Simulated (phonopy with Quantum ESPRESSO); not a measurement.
# Atomic motion in the optical modes of ZrO₂

ZrO₂ (space group P4₂/nmc, No. 137). Drawn is one of the zone-centre modes. The arrows give direction and relative size of each atom's displacement. Modes computed with LDA in Quantum ESPRESSO and phonopy from the forces in 1 × 1 × 1 supercells with displaced atoms (6 × 6 × 4 k-points for the unit cell).

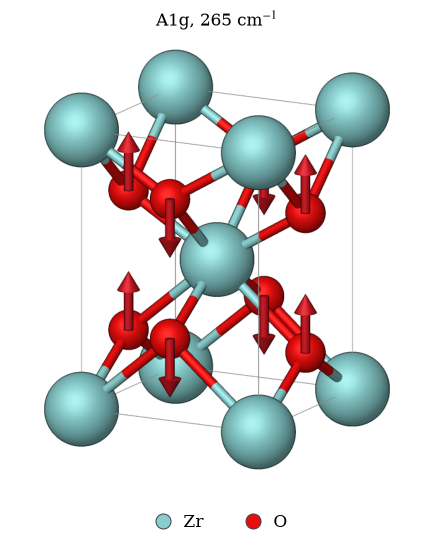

The A1g mode at 265 cm⁻¹: only O atoms move.

Pure ZrO₂ takes this form only at high temperature.

Measured cost: 1.7 min on 4 threads of Arm Neoverse V2, shared host (Quantum ESPRESSO, forces on displaced supercells, LDA, ZrO2, 6 atoms, k-mesh 6×6×4, supercell 1×1×1).

[This study's Quantum ESPRESSO runs used version 7.5.]
